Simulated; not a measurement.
# BaBi₃: phonon dispersion

BaBi₃, cubic, space group Pm3̄m (No. 221), with a = 5.056 Å. The plot shows phonons computed with PBEsol by linear response on a 3 × 3 × 3 mesh of wavevectors (a plane-wave cutoff of 420 eV and 6 × 6 × 6 k-points), at the computed lattice constants. The density of states beside it is slightly smoothed. Dots mark the points of the path between which the lines are smooth curves.

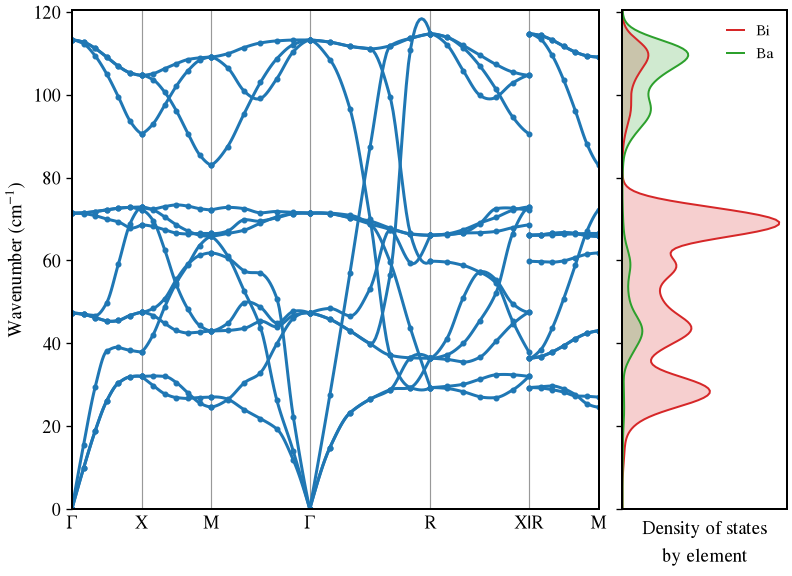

On the lines shown the spectrum ends at 115 cm⁻¹, at R. Between 73.4 and 83.0 cm⁻¹ there are no modes; this gap parts the lower 9 branches from the upper 3 on these lines. The slopes of the acoustic branches next to Γ give speeds of sound towards X of 1.8 km/s for the two transverse waves and 2.8 km/s for the longitudinal one. At 300 K the thermal energy kT corresponds to 209 cm⁻¹; the harmonic heat capacity then reaches 99 % of the classical 3R per mole of atoms. The zero-point energy comes to 12.0 meV per atom.

The run says nothing on whether this crystal structure is the stable one.

The run (DFPT phonons and electron-phonon coupling, PBEsol, BaBi3, 4 atoms, k-mesh 6×6×6, cutoff 420 eV, q-mesh 3×3×3, dense mesh 12×12×12) took 43 s on 1 × NVIDIA GB200 (shared by up to 2 runs) with 16 threads of Arm Neoverse V2, shared host.
